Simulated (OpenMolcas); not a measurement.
**Cu³⁺: multiconfigurational calculation**

- system: Cu³⁺, among 6 point charges of −2 e at 2 Å, tetragonal octahedron (D4h), axial distortion 1.03, whose field is part of the energies.
- method: state-averaged CASSCF, active space 8 electrons in the shell 3d, basis ANO-RCC-VTZP, DKH2 scalar Hamiltonian, spin-orbit coupling by RASSI with atomic mean-field integrals (OpenMolcas)

Input file:
```
&GATEWAY
Coord
1

Cu 0.0 0.0 0.0
Basis=ANO-RCC-VTZP
Group=XYZ
NoMove
AngMom=0.0 0.0 0.0
AMFI
XField
3 Angstrom 0
2.000000 0.000000 0.000000 -2.000000
0.000000 2.000000 0.000000 -2.000000
0.000000 0.000000 2.060000 -2.000000
&SEWARD
&RASSCF
FileOrb=start.orb
Symmetry=1
Spin=3
nActEl=8 0 0
Inactive=3 6
Ras2=5 0
CIRoot=10 10 1
SDav=10
CIMx=300
Iter=120 100
PrWF=0.3
OrbListing=Nothing
MaxOrb=0
>>> COPY $Project.JobIph JOB001
&RASSCF
FileOrb=start.orb
Symmetry=1
Spin=1
nActEl=8 0 0
Inactive=3 6
Ras2=5 0
CIRoot=15 15 1
SDav=15
CIMx=300
Iter=120 100
PrWF=0.3
OrbListing=Nothing
MaxOrb=0
>>> COPY $Project.JobIph JOB002
&RASSI
NrOfJobIphs=2 10 15
1 2 3 4 5 6 7 8 9 10
1 2 3 4 5 6 7 8 9 10 11 12 13 14 15
IphNames
JOB001
JOB002
EJob
SpinOrbit
DIPRint=1.0
SOCoupling=1000.0
Subsets=2
Property=9
'ANGMOM' 1 'ANGMOM' 2 'ANGMOM' 3 'MLTPL  1' 1 'MLTPL  1' 2 'MLTPL  1' 3
'AMFI' 1 'AMFI' 2 'AMFI' 3
SOProperty=3
'ANGMOM' 1 'ANGMOM' 2 'ANGMOM' 3
```

The file start.orb holds starting orbitals from an earlier step. A driver script formed the levels outside the program, from RASSI's spin-orbit matrix and the active-space energies, averaged over the components of each term or state.

Hardware: 1 thread of Arm Neoverse V1, 24 GiB of memory available, shared host.

Command:
```bash
OMP_NUM_THREADS=1 MOLCAS_MEM=1689 MOLCAS_PROJECT=a pymolcas a.inp > a.log  # once for each step of the input, in one work folder
```

Log (extracts):
```
--- SEWARD ---
Basis set label: CU.ANO-RCC...6S5P3D2F1G.

      Electronic valence basis set:
      ------------------
      Associated Effective Charge  29.000000 au
      Associated Actual Charge     29.000000 au
      Nuclear Model: Point charge

      Shell  nPrim  nBasis  Cartesian Spherical Contaminant
         s      21       6        X
         p      15       5        X
         d      10       3                 X
         f       6       2                 X
         g       4       1                 X
                  Relativistic Douglas-Kroll-Hess integrals:
                    - DKH order of Hamiltonian: 2
                    - DKH order of Properties : 0
                  Atomic mean-field integrals
--- RASSCF ---
Wave function specifications:
      -----------------------------

      Number of closed shell electrons          18
      Number of electrons in active shells       8
      Max number of holes in RAS1 space          0
      Max nr of electrons in RAS3 space          0
      Number of inactive orbitals                9
      Number of active orbitals                  5
      Number of secondary orbitals              45
      Spin quantum number                      1.0
      State symmetry                             1
Orbital specifications:
      -----------------------

      Symmetry species                           1   2
                                                ag  au
      Frozen orbitals                            0   0
      Inactive orbitals                          3   6
      Active orbitals                            5   0
      RAS1 orbitals                              0   0
      RAS2 orbitals                              5   0
      RAS3 orbitals                              0   0
      Secondary orbitals                        22  23
      Deleted orbitals                           0   0
      Number of basis functions                 30  29
      Number of CSFs                            10
      Number of root(s) required                10
      Iter CI   SX   CI       RASSCF       Energy    max ROT     max BLB   max BLB  Level Ln srch  Step   QN
          iter iter root      energy       change     param      element    value   shift minimum  type update
 Nr of preliminary CI iterations:   1
      Total energies have been shifted. Add                -1000.00 au
        1   1    9    0  -659.90473216    0.00E+00   1.59E-01*   8  16 1  7.80E-01*  0.00   0.00    SX    NO
        2   1   10    0  -660.26933323   -3.65E-01*  5.32E-02    6  12 2  4.62E-01*  0.13   0.00    SX    NO
        3   1   10    0  -660.33881583   -6.95E-02* -5.22E-02    4  10 2 -2.58E-01*  0.00   0.00    SX    NO
        4   1   11    0  -660.36108150   -2.23E-02*  3.86E-02    6  12 2  2.01E-01*  0.04   0.00    SX    NO
        5   1   10    0  -660.37250686   -1.14E-02* -1.54E-02    4  10 2 -1.51E-01*  0.00   0.57    LS   YES
        6   1    9    0  -660.38843402   -1.59E-02*  1.82E-03    8  16 1  1.01E-02*  0.00   1.08    QN   YES
        7   1    7    0  -660.38852755   -9.35E-05* -3.09E-05    6  12 2  4.40E-04*  0.00   0.98    QN   YES
        8   1    5    0  -660.38852763   -8.04E-08* -9.21E-06    3  11 1 -4.28E-05   0.00   1.07    QN   YES
        9   1    4    0  -660.38852763   -1.16E-09  -2.06E-06    6  11 1 -4.18E-06   0.00   1.11    QN   YES
      Convergence after  9 iterations
       10   1    4    0  -660.38852763   -2.00E-11  -2.06E-06    6  11 1 -7.74E-07   0.00   1.11    QN   YES
      Natural orbitals and occupation numbers for root  1
      sym 1:   1.000000   2.000000   1.000000   2.000000   2.000000
      Natural orbitals and occupation numbers for root  2
      sym 1:   1.199747   1.800253   1.800253   2.000000   1.199747
      Natural orbitals and occupation numbers for root  3
      sym 1:   1.199747   1.199747   1.800253   2.000000   1.800253
::    RASSCF root number  1 Total energy:  -1660.42953392
::    RASSCF root number  2 Total energy:  -1660.42121596
::    RASSCF root number  3 Total energy:  -1660.42121596
::    RASSCF root number  4 Total energy:  -1660.42058003
::    RASSCF root number  5 Total energy:  -1660.41425815
::    RASSCF root number  6 Total energy:  -1660.41425815
::    RASSCF root number  7 Total energy:  -1660.41378186
::    RASSCF root number  8 Total energy:  -1660.31892683
::    RASSCF root number  9 Total energy:  -1660.31575274
::    RASSCF root number 10 Total energy:  -1660.31575274
--- RASSCF ---
Wave function specifications:
      -----------------------------

      Number of closed shell electrons          18
      Number of electrons in active shells       8
      Max number of holes in RAS1 space          0
      Max nr of electrons in RAS3 space          0
      Number of inactive orbitals                9
      Number of active orbitals                  5
      Number of secondary orbitals              45
      Spin quantum number                      0.0
      State symmetry                             1
Orbital specifications:
      -----------------------

      Symmetry species                           1   2
                                                ag  au
      Frozen orbitals                            0   0
      Inactive orbitals                          3   6
      Active orbitals                            5   0
      RAS1 orbitals                              0   0
      RAS2 orbitals                              5   0
      RAS3 orbitals                              0   0
      Secondary orbitals                        22  23
      Deleted orbitals                           0   0
      Number of basis functions                 30  29
      Number of CSFs                            15
      Number of root(s) required                15
      Iter CI   SX   CI       RASSCF       Energy    max ROT     max BLB   max BLB  Level Ln srch  Step   QN
          iter iter root      energy       change     param      element    value   shift minimum  type update
 Nr of preliminary CI iterations:   1
      Total energies have been shifted. Add                -1000.00 au
        1   1    7    0  -660.28953913    0.00E+00   2.94E-03    6  14 1 -9.72E-03*  0.00   0.00    SX    NO
        2   1    9    0  -660.28963972   -1.01E-04*  1.19E-03    4  12 2 -8.71E-03*  0.00   0.00    SX    NO
        3   1    8    0  -660.28965490   -1.52E-05*  1.05E-03    4  12 2  5.68E-03*  0.00   0.00    SX    NO
        4   1    8    0  -660.28966385   -8.95E-06* -8.21E-04    4  12 2 -4.74E-03*  0.00   0.00    SX    NO
        5   1    8    0  -660.28966957   -5.72E-06* -3.64E-04    4  12 2  3.75E-03*  0.00   0.56    LS   YES
        6   1    5    0  -660.28967964   -1.01E-05* -1.95E-06    3  11 1  1.58E-05   0.00   1.00    QN   YES
        7   1    3    0  -660.28967964   -2.88E-10  -2.89E-07    3  11 1  4.01E-06   0.00   1.17    QN   YES
      Convergence after  7 iterations
        8   1    3    0  -660.28967964   -7.73E-12  -2.89E-07    3  11 1 -2.22E-07   0.00   1.17    QN   YES
      Natural orbitals and occupation numbers for root  1
      sym 1:   1.240413   1.895382   1.350069   1.895382   1.618753
      Natural orbitals and occupation numbers for root  2
      sym 1:   1.275278   1.724722   1.275278   1.724722   2.000000
      Natural orbitals and occupation numbers for root  3
      sym 1:   2.000000   1.357175   1.357175   1.642825   1.642825
::    RASSCF root number  1 Total energy:  -1660.33893866
::    RASSCF root number  2 Total energy:  -1660.33784450
::    RASSCF root number  3 Total energy:  -1660.33324109
::    RASSCF root number  4 Total energy:  -1660.33324109
::    RASSCF root number  5 Total energy:  -1660.33198683
::    RASSCF root number  6 Total energy:  -1660.29152762
::    RASSCF root number  7 Total energy:  -1660.29152716
::    RASSCF root number  8 Total energy:  -1660.28704723
::    RASSCF root number  9 Total energy:  -1660.28704723
::    RASSCF root number 10 Total energy:  -1660.28562860
::    RASSCF root number 11 Total energy:  -1660.28504335
::    RASSCF root number 12 Total energy:  -1660.28379696
::    RASSCF root number 13 Total energy:  -1660.28379696
::    RASSCF root number 14 Total energy:  -1660.28252217
::    RASSCF root number 15 Total energy:  -1660.09200515
--- RASSI ---
SPIN-FREE ENERGIES:
  (Shifted by EMIN (a.u.) =      -1660.4295339183)

 SF State       Relative EMIN(au)   Rel lowest level(eV)    D:o, cm**(-1)      L_eff

     1             0.0000000000        0.0000000000              0.0000         3.0
     2             0.0083179577        0.2263431599           1825.5807         3.0
     3             0.0083179577        0.2263431599           1825.5807         3.0
     4             0.0089538919        0.2436478122           1965.1521         3.0
     5             0.0152757642        0.4156747202           3352.6427         3.0
     6             0.0152757642        0.4156747202           3352.6427         3.0
     7             0.0157520629        0.4286354673           3457.1782         3.0
    11             0.0905952572        2.4652225362          19883.3607         2.1
    12             0.0916894136        2.4949960470          20123.5002         2.1
    13             0.0962928290        2.6202613630          21133.8332         2.0
    14             0.0962928290        2.6202613630          21133.8332         2.0
    15             0.0975470848        2.6543914004          21409.1105         2.0
     8             0.1106070918        3.0097722969          24275.4507         1.0
    10             0.1137811786        3.0961435985          24972.0822         1.0
     9             0.1137811786        3.0961435985          24972.0822         1.0
    16             0.1380063017        3.7553427807          30288.8822         4.0
    17             0.1380067603        3.7553552595          30288.9828         4.0
    18             0.1424866931        3.8772604412          31272.2144         4.0
    19             0.1424866931        3.8772604412          31272.2144         4.0
    20             0.1439053176        3.9158631796          31583.5665         4.0
    21             0.1444905669        3.9317886244          31712.0139         4.0
    22             0.1457369584        3.9657046660          31985.5652         4.0
    23             0.1457369584        3.9657046660          31985.5652         4.0
    24             0.1470117445        4.0003933629          32265.3484         4.0
    25             0.3375287651        9.1846255950          74079.0013         0.0
     Dipole printing threshold changed to   1.00000000E+00
Eigenvalues of complex Hamiltonian:
   -----------------------------------
  (Shifted by EMIN (a.u.) =      -1660.4295339183)

 SO State       Relative EMIN(au)   Rel lowest level(eV)    D:o, cm**(-1)     J-value

     1            -0.0029775263        0.0000000000              0.0000         2.9
     2            -0.0029775263        0.0000000000              0.0000         2.9
     3            -0.0029479103        0.0008058930              6.5000         3.3
     4             0.0035922432        0.1787725365           1441.8977         2.5
     5             0.0043816266        0.2002527519           1615.1474         1.8
     6             0.0045694160        0.2053627618           1656.3624         3.5
     7             0.0056359063        0.2343834423           1890.4300         3.5
     8             0.0056359063        0.2343834423           1890.4300         3.5
     9             0.0092254266        0.3320592646           2678.2386         3.4
    10             0.0103017797        0.3613483267           2914.4708         2.2
    11             0.0103017797        0.3613483267           2914.4708         2.2
    12             0.0105742267        0.3687619869           2974.2660         2.4
    13             0.0108461897        0.3761624752           3033.9550         2.2
    14             0.0143851603        0.4724627722           3810.6692         2.5
    15             0.0143851603        0.4724627722           3810.6692         2.5
    16             0.0150145351        0.4895889335           3948.8011         2.9
    17             0.0191864701        0.6031130692           4864.4350         1.7
    18             0.0202311471        0.6315401779           5093.7151         2.0
    19             0.0202311471        0.6315401779           5093.7151         2.0
    20             0.0207730410        0.6462858605           5212.6470         1.2
    21             0.0215953658        0.6686624580           5393.1264         2.0
    22             0.0896071996        2.5193587369          20319.9986         2.0
    23             0.0907387524        2.5501498570          20568.3457         1.1
    24             0.0944666034        2.6515898505          21386.5144         1.8
    25             0.0944666034        2.6515898505          21386.5144         1.8
    26             0.0957494058        2.6864966839          21668.0570         1.0
    27             0.1108254730        3.0967373710          24976.8713         1.9
    28             0.1116333918        3.1187219616          25154.1890         1.6
    29             0.1116333918        3.1187219616          25154.1890         1.6
    30             0.1132439876        3.1625485071          25507.6739         1.0
    31             0.1139970657        3.1830408061          25672.9555         1.0
    32             0.1150596393        3.2119549065          25906.1634         1.0
    33             0.1150596393        3.2119549065          25906.1634         1.0
    34             0.1158196235        3.2326351282          26072.9607         1.0
    35             0.1167247820        3.2572657481          26271.6200         0.3
    36             0.1381323184        3.8397944880          30970.0312         1.6
    37             0.1381497535        3.8402689206          30973.8577         2.0
    38             0.1426123345        3.9617019366          31953.2810         3.5
    39             0.1426123345        3.9617019366          31953.2810         3.5
    40             0.1440370830        4.0004713185          32265.9772         3.8
    41             0.1446424480        4.0169441394          32398.8395         3.5
Weights of the five most important spin-orbit-free states for each spin-orbit state.

 SO State  Total energy (au)           Spin-free states, spin, and weights
 -------------------------------------------------------------------------------------------------------
    1        -0.002978       1 1.0  0.7961    4 1.0  0.0925    2 1.0  0.0740    3 1.0  0.0318    7 1.0  0.0034
    2        -0.002978       1 1.0  0.7961    4 1.0  0.0925    3 1.0  0.0740    2 1.0  0.0318    7 1.0  0.0034
    3        -0.002948       1 1.0  0.8021    2 1.0  0.0917    3 1.0  0.0917    6 1.0  0.0068    5 1.0  0.0068
    4         0.003592       2 1.0  0.4275    3 1.0  0.4275    7 1.0  0.0812    6 1.0  0.0313    5 1.0  0.0313
    5         0.004382       2 1.0  0.4062    3 1.0  0.4062    5 1.0  0.0934    6 1.0  0.0934   16 0.0  0.0008
    6         0.004569       4 1.0  0.5489    5 1.0  0.1138    6 1.0  0.1138    3 1.0  0.1111    2 1.0  0.1111
    7         0.005636       4 1.0  0.3714    2 1.0  0.1808    3 1.0  0.1738    7 1.0  0.1226    6 1.0  0.0781
    8         0.005636       4 1.0  0.3714    3 1.0  0.1808    2 1.0  0.1738    7 1.0  0.1226    5 1.0  0.0781
    9         0.009225       7 1.0  0.3821    6 1.0  0.3082    5 1.0  0.3082   17 0.0  0.0007   20 0.0  0.0003
   10         0.010302       3 1.0  0.3863    4 1.0  0.2830    1 1.0  0.1886    5 1.0  0.0592    6 1.0  0.0406
   11         0.010302       2 1.0  0.3863    4 1.0  0.2830    1 1.0  0.1886    6 1.0  0.0592    5 1.0  0.0406
   12         0.010574       2 1.0  0.3474    3 1.0  0.3474    4 1.0  0.3041    6 1.0  0.0005    5 1.0  0.0005
```

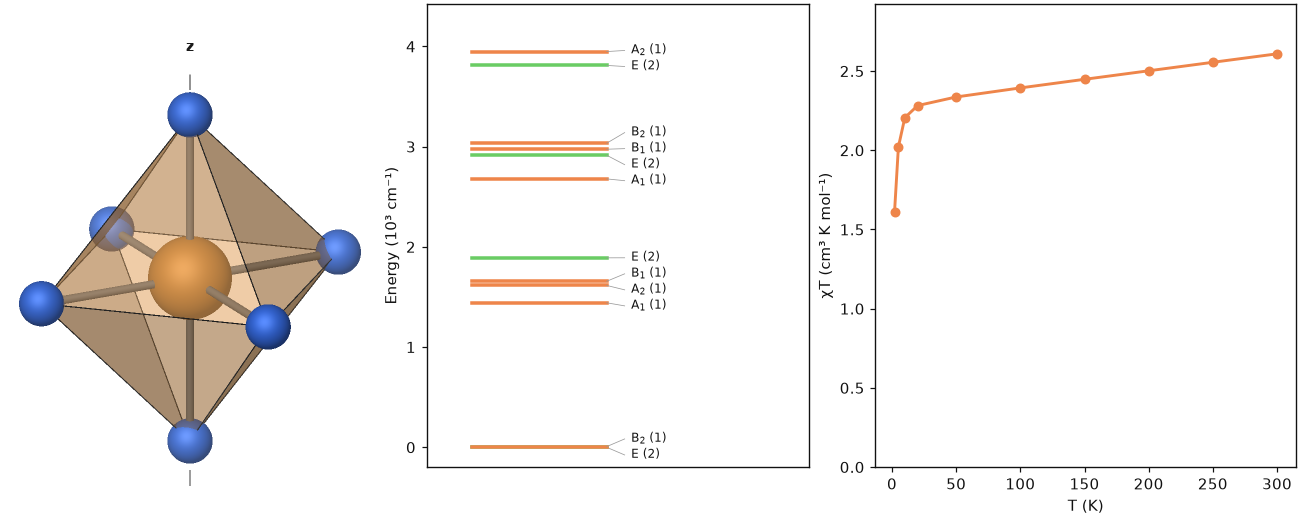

**Figure 1.** Cu³⁺ (3d⁸) among 6 point charges of −2 e at 2 Å, arranged as: tetragonal octahedron (D4h), axial distortion 1.03, with its levels and susceptibility. Labels give the representation in O, Td, D4 or D3 as the site allows (double group for half-integer spin) where it could be assigned and, in brackets, the degeneracy; spin-free states, where drawn, share the zero of the spin-orbit levels. Powder susceptibility by Van Vleck's formula. The ground level is E, doubly degenerate, 100 % from states of spin multiplicity 3. Its principal g values are 0.00, 0.00 and 6.01, easy-axis. The next level lies at 6.5 cm⁻¹ (B₂). χT is 1.61 cm³ K mol⁻¹ at 2 K and 2.61 at 300 K, an effective moment of 4.57 μB.

Summary:

```
                                 quantity                value
                                  outcome            converged
      energy of the lowest spin-free term  −1660.42953 hartree
    energy of the lowest spin-orbit level  −1660.43251 hartree
largest spread among components of a term             0.1 cm⁻¹
                                wall time                5.6 s
```

Remarks:

Without dynamic correlation the splittings between terms come out too large, often by 20 to 50 %. Caveats: point charges lack covalency, field too small at true ligand charges.
